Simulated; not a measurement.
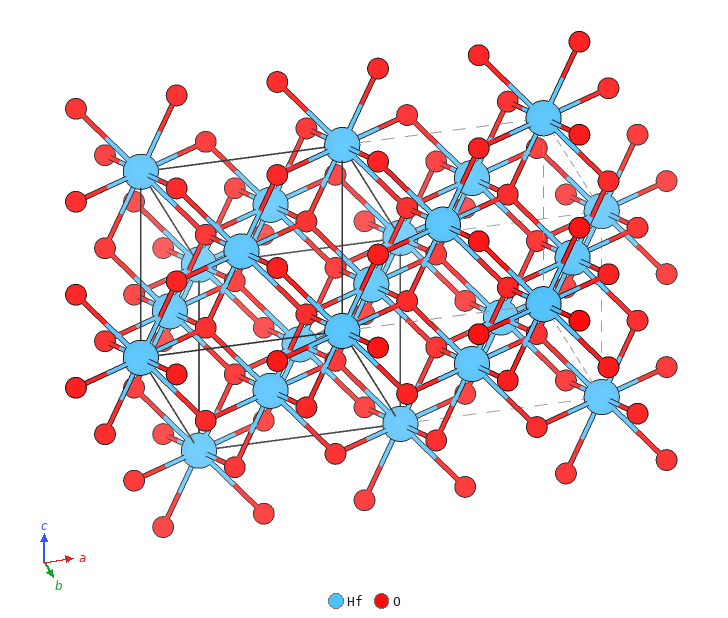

Ball-and-stick drawing of the structure, looking from a general direction. A block of 2×1×1 cells is shown, with one conventional unit cell in solid outline. A few atoms beyond the faces are included.

HfO2, space group Fm-3m (No. 225), a = 5.10 Å, b = 5.10 Å, c = 5.10 Å, α = 90.00°, β = 90.00°, γ = 90.00°.

All computed values are from DFT PBE, scalar-relativistic, plane waves, PAW. Settings: E_cut = 420 eV, k-points about 0.27 Å⁻¹ apart, no spin polarisation.

### What is the band gap, if any?

An insulator at this level, with a gap of 3.74 eV on the k-mesh (the true edges may lie between mesh points, so the gap can be somewhat smaller).

Origin of the cell: a structure as deposited in the Crystallography Open Database. It was relaxed with DFT PBE, scalar-relativistic, plane waves, PAW under a constraint or pressure on the cell, so some stress remains.

Time and hardware: the PBE cell relaxation behind this (3 atoms in its input) needed 4.5 s (wall time) on one thread of Intel Xeon 6975P-C (Granite Rapids), with a peak memory of 0.36 GiB. The host was shared with other jobs. The program was a development build.
